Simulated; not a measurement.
# Single-point calculation of Al2O3

System: Al2O3 (5 atoms in the cell).
Method: DFT PBEsol, scalar-relativistic, plane waves, PAW, PAW set soft_1, no spin polarisation.

The structure derives from a Materials Project entry. Figures and captions count atoms from 1; the log counts them from 0 in places.

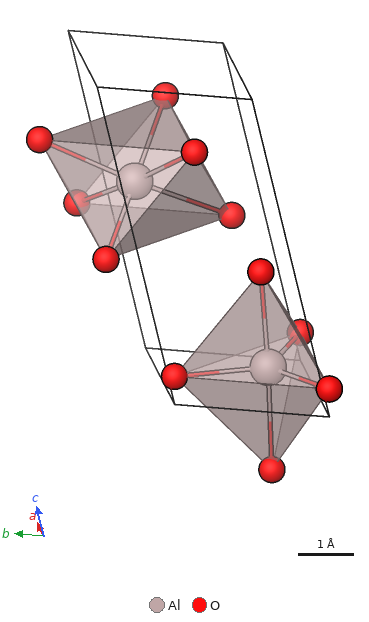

The structure as given in the input (polyhedral view of the cell of the calculation, set on other vectors, seen at an oblique angle; polyhedra are completed across the faces of the cell).

The input:
```yaml
crystal:
  lattice:
    - [1.5078782496, 0.8705739133, 5.7735195952]
    - [-1.5078782496, 0.8705739133, 5.7735195952]
    - [0.0, -1.7411478266, 5.7735195952]
  atoms:
    - { symbol: Al, position: [0.8299247186, 0.7362820676, 0.8549919171] }
    - { symbol: Al, position: [0.2864653039, 0.3694496644, 0.2642512228] }
    - { symbol: O, position: [0.9527537592, 1.0307256659, 0.9318814618] }
    - { symbol: O, position: [0.4238442934, 0.3994451674, 0.4303756948] }
    - { symbol: O, position: [0.2022249471, 0.166626857, 0.2117541988] }
basis:
  ecutwfc: 520.0
kpoints:
  mp_grid: { grid: [9, 9, 9] }
hamiltonian:
  xc: pbesol
  pseudopotentials: { kind: paw, paw: { folder: soft_1 } }
scf:
  occupations: { method: gaussian, width: 0.05 }
output:
  forces: true
  stress: true
  eigenvalues: true
  write_density: true
  write_potential: true
  elf: true
  volumetric_format: npy
```

Run on 1 thread of Arm Neoverse N1, 98 GiB of memory available, shared host.

Command:
```bash
dft run input.yaml --threads 1 --pin off --max-ram 2048MiB --backend cpu --events-out ev --progress --plain --runs-dir out
```

Log:
```
Warning: [file] the record states the generating functional pbe (its physics header spells it `PBE`), which answers neither for hamiltonian.xc's functional nor for the pbesol family's — results may be inconsistent (PPs are generated against a specific XC)
Warning: [file] the record states the generating functional pbe (its physics header spells it `PBE`), which answers neither for hamiltonian.xc's functional nor for the pbesol family's — results may be inconsistent (PPs are generated against a specific XC)
basis.fft_grid_basis auto: the FFT boxes are laid along the combinations [[1, -1, 0], [0, 1, 0], [0, -1, 1]] of the cell's own vectors, 3.016, 6.030 and 3.016 Å long. The dense box has 24×45×24 points. Along the cell's own vectors, as sized, it would have 45×45×45, 3.52 times as many. basis.fft_grid_basis: typed keeps the cell's own vectors: state it where this run's energies or levels are differenced outside the engine with another run's, or held beside a run that keeps those vectors. Those combinations have planes normal to reciprocal vector 3, as the cell's own vectors have. Each planar average written beside output.write_density, output.write_potential has a row for each plane of the box: 24. The volumetric files lie along those combinations, not along the cell's own vectors: a cube or XSF file states them, and fields.json those of NumPy files.
Engine: dft, aarch64-unknown-linux-gnu
Pseudopotentials: kind: paw
Pseudopotential: Al, paw, valence charge 3, recommended cutoff 420 eV (normal), [file]
Pseudopotential: O, paw, valence charge 6, recommended cutoff 420 eV (normal), [file]
Functional definition: PBEsol
  exchange = pbesol_x
  correlation = pbesol_c
Crystal: 5 atoms, lattice volume = 45.474 Å³
Basis set: ecut = 520 eV, 1245 PW (Γ), FFT grids on a1−a2, a2, −a2+a3, exchange–correlation on 48×90×48 points (8 copies of the dense FFT grid, shifted against one another)
Bands: 17, of which v1, the nominal top of the filled ones, is band 12 counted from 1 (11 counted from 0)
Symmetry: 1 space group operations
Space group: P1 (ITA 1), of the structure as read, at distance tolerance 3.6e-5 Å
k-points: 365 of 729 (time reversal used)
Non-local potential: Al, projectors of the file, l = 0: 2, l = 1: 2, l = 2: 1
Non-local potential: O, projectors of the file, l = 0: 2, l = 1: 2, l = 2: 1
PAW form: soft (Blöchl's): semilocal exchange-correlation on the pseudo side does not see the compensation charge
PAW frozen core: Al, regenerated for the run's functional, and the local potential with it (the file was generated under x = pbe(κ = 0.804, μ = 0.2195149727645171), c = pbe(β = 0.06672455060314922))
PAW frozen core: O, regenerated for the run's functional, and the local potential with it (the file was generated under x = pbe(κ = 0.804, μ = 0.2195149727645171), c = pbe(β = 0.06672455060314922))
PAW one-centre angular grid: Al, 110 points (default); XC on 64 Gauss nodes
PAW one-centre angular grid: O, 110 points (default); XC on 64 Gauss nodes
Initial density: superposition of atomic densities (chi_scale 0.1, normalization cell, long waves kept (reshape's long-wave potential 0.01 eV rms))
Initial wavefunctions: pseudopotential atomic-orbital guess
Functional: x = pbesol(κ = 0.804, μ = 0.12345679012345678), c = pbesol(β = 0.046)
SCF iter   1: F=—  HF=-2740.709193 eV  |F-HF|=—  |Δ(HF+E_count)|=         —  Δρ=1.23e-1  dr2=6.84e0  ethr=3.10e-3  ⟨swp⟩=6.1  Hψ=34512  notcnv=0
preconditioner: auto → none  [insulator: Δε(μ)=5.420 eV  Ē_g=17.487 eV  σ=0.050 eV  W_gap=1.00  n_scr=10 (ndim 8)  ℏωp=27.0 eV  f_vac=0.000  D(μ)=0.00/eV (n_scr^D=0)  ε∞_Penn≈3.4]
SCF iter   2: F=—  HF=-2738.789843 eV  |F-HF|=—  |Δ(HF+E_count)|=    1.92e0  Δρ=3.37e-2  dr2=3.29e-1  ethr=3.10e-3  ⟨swp⟩=2.7  Hψ=15412  notcnv=0  defer=365
SCF iter   3: F=—  HF=-2738.723201 eV  |F-HF|=—  |Δ(HF+E_count)|=   6.66e-2  Δρ=1.26e-2  dr2=4.30e-2  ethr=1.37e-3  ⟨swp⟩=2.0  Hψ=7116  notcnv=0  defer=365
SCF iter   4: F=—  HF=-2738.719073 eV  |F-HF|=—  |Δ(HF+E_count)|=   4.13e-3  Δρ=9.13e-4  dr2=2.31e-4  ethr=1.79e-4  ⟨swp⟩=3.0  Hψ=11159  notcnv=0  defer=365
SCF iter   5: F=—  HF=-2738.719045 eV  |F-HF|=—  |Δ(HF+E_count)|=   2.78e-5  Δρ=2.66e-4  dr2=1.29e-5  ethr=9.64e-7  ⟨swp⟩=2.0  Hψ=9281  notcnv=0  defer=365
SCF iter   6: F=—  HF=-2738.719087 eV  |F-HF|=—  |Δ(HF+E_count)|=   4.21e-5  Δρ=5.29e-5  dr2=8.25e-7  ethr=5.40e-8  ⟨swp⟩=2.0  Hψ=9397  notcnv=0  defer=365
SCF iter   7: F=-2738.719087 eV  HF=-2738.719087 eV  |F-HF|=1.73e-8  |Δ(HF+E_count)|=   1.73e-7  Δρ=1.14e-5  dr2=3.13e-8  ethr=4.17e-10  ⟨swp⟩=13.2  Hψ=50104  notcnv=0
SCF 1 converged in 7 iterations: F = -2738.719087 eV  dr2 = 3.13e-8
  greatest PAW one-centre occupation: 0.862 electrons in one spin orbital (limit 2), on the O atom at site 2 (counted from 0), in its partial waves of l = 0
```

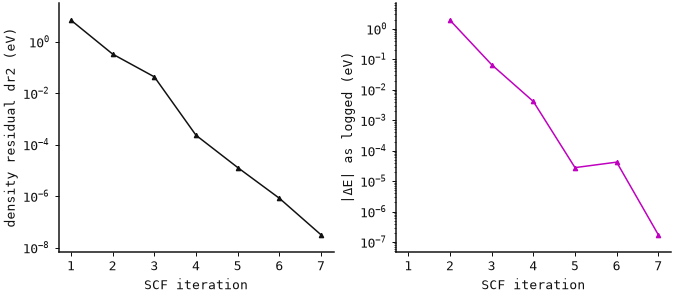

Convergence of the self-consistent field: density residual dr2 and size of the energy change against the SCF iteration. The residual falls at every step.

```
SCF converged after 7 iterations
Free energy (F): -2738.719087 eV
Harris-Foulkes:  -2738.719087 eV  (|F-HF|=1.73e-8)
Internal energy: -2738.719087 eV  (E = F + TS)
E sigma→0 (E₀):  -2738.719087 eV
Fermi energy:    9.592770 eV
--- Per-component energies (eV) ---
  E_band       = 14.536550
  E_kinetic    = 565.760528
  E_local      = -1027.487417  (includes V_loc(G=0)·N_el)
  E_nonlocal   = 177.507106
  E_hartree    = 387.466013
  E_xc         = -291.473070
  E_vxc        = -336.996052  (∫ρ·V_xc dr)
  E_paw        = -1386.273636  (= ΣΔE_a)
  E_vpaw       = -139.175414  (= ΣTr[D̂ρ^β])
  E_aug_tail   = 0.000653  (compensation charges beyond the density's cutoff)
  E_ewald      = -1164.363405
  E_core_change = 0.144142  (= ΣΔE_core)
  E_smearing   = -0.000000  (= −TS)
  E_closure    = 0.000000  (closes the sum)
  Σ components = -2738.719087   (vs F -2738.719087, Δ=0.00e0)
--- Forces (eV/Å), atoms counted from 1 ---
  atom   1  Al    -0.70511507     0.64723742    -0.05178275
  atom   2  Al     0.64332990    -0.55403512     0.04432803
  atom   3  O      0.18072769    -0.28081128     0.02113081
  atom   4  O     -0.17831042     0.08751554    -0.11982631
  atom   5  O      0.05938470     0.10007966     0.10615873
  max |Σ_I F_I| component: 1.68e-5 eV/Å
--- Stress (GPa, compression-positive) ---
       -1.527157       2.493812       1.942931
        2.493814       2.946039      -0.777822
        1.942927      -0.777824       2.145321
  P = ⅓ Tr σ = 1.1881 GPa (11.881 kbar)
--- Band table (eV; the first three rows and the last of 365) ---
  k-point 0: bands = ["-12.1264", "-10.3542", "-9.2276", "2.5846", "3.0998", "3.7003", "3.7260", "5.6112", "5.6692", "6.6008", "6.6198", "7.6137", "11.5719", "15.0255", "15.1660", "19.6356", "20.0697"]
  k-point 1: bands = ["-11.9986", "-10.2881", "-9.1765", "2.2183", "2.9874", "3.5906", "3.8292", "5.4103", "5.5287", "6.1288", "6.6225", "7.4350", "12.2396", "15.3183", "15.5593", "19.2178", "20.1114"]
  k-point 2: bands = ["-11.6467", "-10.1093", "-9.0664", "1.4659", "2.6012", "3.3792", "3.7599", "4.7122", "5.1901", "5.8559", "6.5760", "7.0200", "13.4310", "15.5411", "16.5252", "18.6128", "19.5724"]
  k-point 364: bands = ["-10.8254", "-9.6487", "-9.0647", "0.2783", "1.8454", "2.5300", "3.0897", "4.2372", "4.7362", "5.6384", "6.4204", "6.7709", "14.1848", "15.3657", "16.8130", "19.1000", "19.6963"]
```

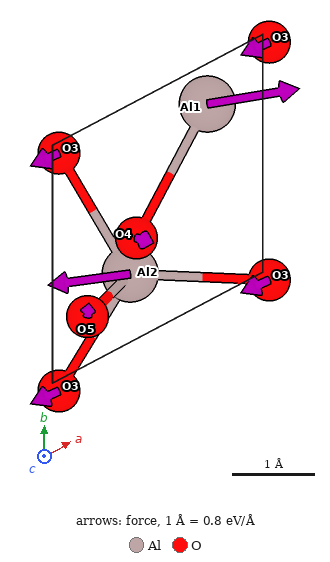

Forces on the atoms as pink arrows (ball-and-stick view of the cell of the calculation, set on other vectors, along the c axis; atoms are numbered from 1 in the order of the input). The largest act on Al1 (0.96 eV/Å); Al2 (0.85 eV/Å); O3 (0.33 eV/Å). The geometry is not a stationary point of this energy.

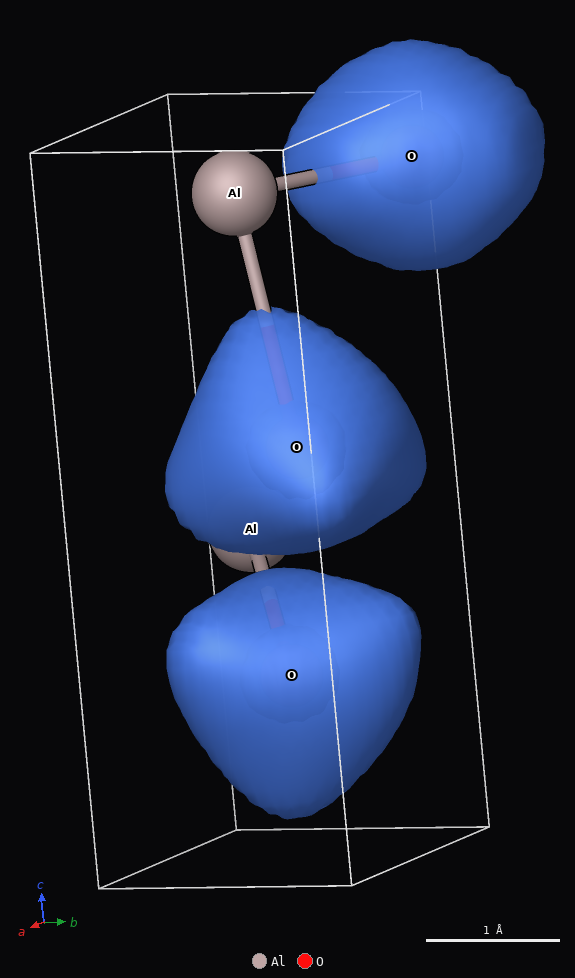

Isosurface of the ELF at 0.7 (blue), seen slightly off an axis. Core shells and regions of very low density are left out. Sticks mark near contacts. The outline is the cell set on symmetry axes. Values along the shortest contacts: Al–O (1.73 Å): the ELF is about 0.80 at the midpoint. Al–O (1.87 Å): the ELF is about 0.80 at the midpoint. The fields are those of the smooth PAW valence density.

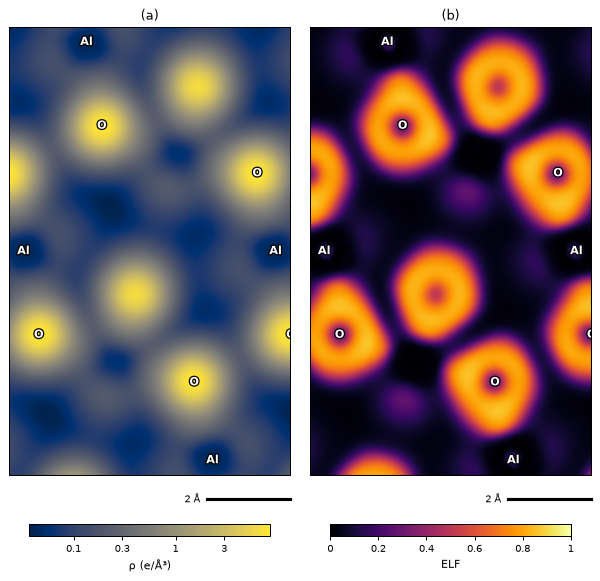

(a) valence pseudo-density; (b) electron localisation function on the (11̄0) plane of the conventional cell. The section cuts through Al and O sites. Al–O (1.91 Å): ρ at the midpoint is about 0.59 e/Å³; the ELF is about 0.80 at the midpoint. Away from the nuclei the density in this plane falls to 0.04 e/Å³ at its lowest.

Summary:

| quantity | value |
| --- | --- |
| outcome | converged |
| space group (tolerance 0.01 Å) | P1 (1) |
| electrons treated | 24 |
| free energy | −2738.7191 eV |
| Fermi energy | 9.593 eV |
| gap on the k-point mesh | 3.96 eV |
| pressure | 1.19 GPa |
| largest force (length of the vector) | 0.959 eV/Å |
| wall time | 1.7 min |
| peak memory | 0.61 GiB |

Notes:

The program warns: the PAW datasets were made with another functional.
